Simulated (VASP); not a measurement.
# Where the states of Bi₂Te₃ lie

Tellurobismuthite (Bi₂Te₃), trigonal, space group R3̄m (No. 166); a = 4.443 Å and c = 31.836 Å. Computed with PBE in VASP (8 × 8 × 8 k-points). The cell was relaxed with PBE. Without dispersion forces it leaves the layers too far apart. Zero is the top of the valence band.

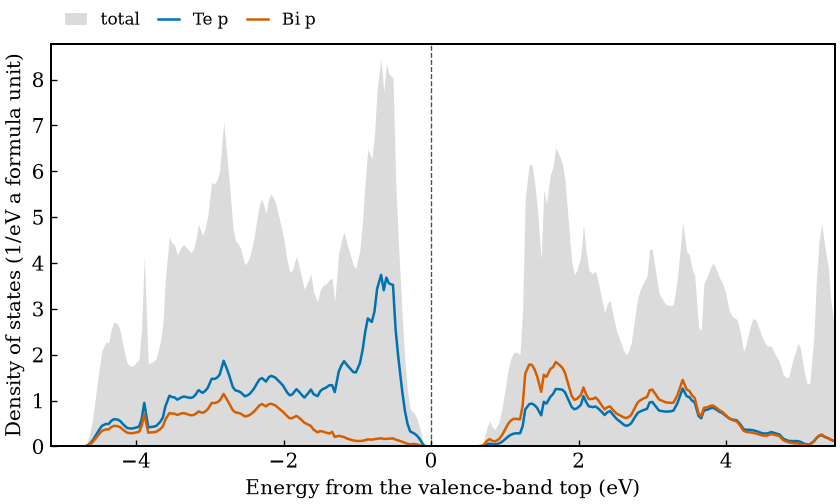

Between 0 and 0.47 eV the mesh has no states: that is the gap. From about −4.7 eV up to zero the filled states follow one another without a break and hold 18 electrons a formula unit. The run's other 30 electrons a formula unit lie deeper. Gaps from PBE tend to be too small. The curves by orbital count only what lies inside spheres round the atoms. Spin–orbit coupling is left out; with Bi and Te in the crystal it would split and shift some of these bands, gaps included. Bi₂Te₃ is reported in other crystal structures too.

The run (VASP, SCF and DOS, PBE, Bi2Te3, 5 atoms, k-mesh 8×8×8, cutoff 400 eV) took 4.2 min on 4 MPI ranks of Intel Xeon Platinum 8488C (Sapphire Rapids), shared host.
